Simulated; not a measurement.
# Zone-centre vibrations of ZnSe

Stilleite (ZnSe), cubic, space group F4̄3m (No. 216), a = 5.732 Å. The modes were computed with PBE by linear response (a plane-wave cutoff of 1170 eV and 8 × 8 × 8 k-points), at the computed lattice constants. Each line is drawn with a width of 10 cm⁻¹, chosen for the plot; the lines are those of transverse modes, and the longitudinal ones of polar modes lie higher.

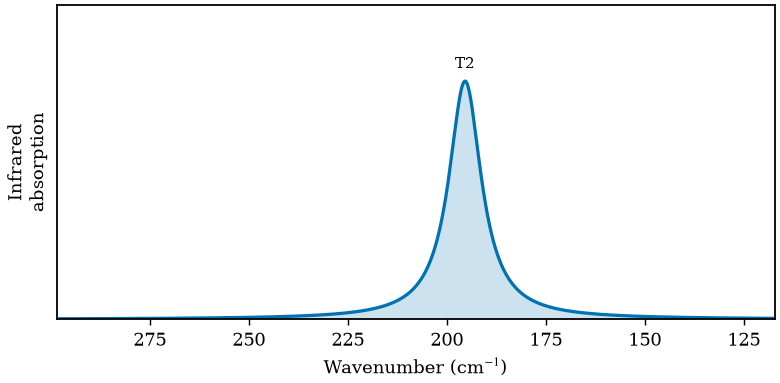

With two atoms in the primitive cell there are 3 optical modes. The two transverse ones lie at 195.4 cm⁻¹; the longitudinal one is lifted by its electric field. The vibrations raise the dielectric constant from 7.37 (electrons alone) to 10.74. By the Lyddane–Sachs–Teller relation the longitudinal partner of the single infrared mode then lies at 236 cm⁻¹.

Run time: 90 s on 4 threads of Intel Xeon Platinum 8259CL at 2.50GHz (Skylake/Cascade Lake), shared host (DFPT phonons, PBE, ZnSe, 2 atoms, k-mesh 8×8×8, cutoff 1170.1 eV).
